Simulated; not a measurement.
# YbBi₂ClO₄: which moments are parallel?

YbBi₂ClO₄, tetragonal, space group P4/mmm (No. 123). Collinear spins, PBEsol+U. Red arrows stand for moments up, blue ones for moments down; the arrows' direction in space is only a way to draw them. Other atoms are drawn small. Thin lines mark a cell that repeats in the calculation.

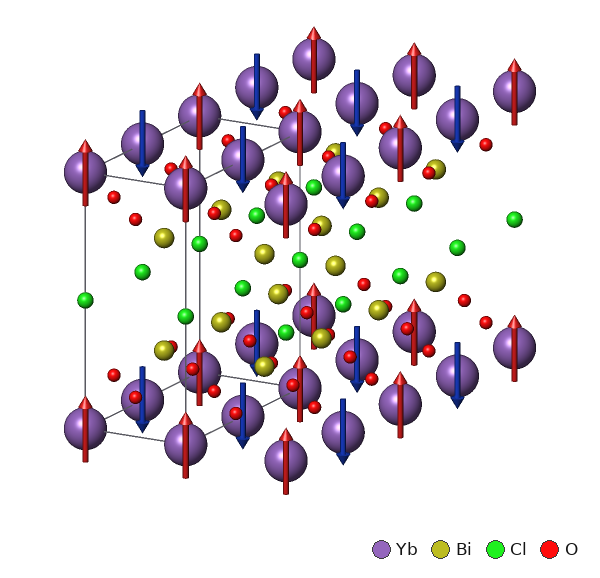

The Yb atoms carry 0.95 μB each, as the program attributes them to the atoms. Counted once each, as many moments point up as down, so the order is antiferromagnetic; the picture shows some atoms more than once. Seen from any one Yb atom, of the 4 Yb at 3.83 Å, 2 are parallel and 2 antiparallel; all four Yb at 5.41 Å are antiparallel. Whether this order is the lowest in energy takes runs of other orders to tell.

The run (SCF, PBEsol+U, spin-polarised, YbBi2ClO4, 16 atoms, k-mesh 8×4×4, cutoff 420 eV) took 39 s on 8 threads of Arm Neoverse V2, shared host.
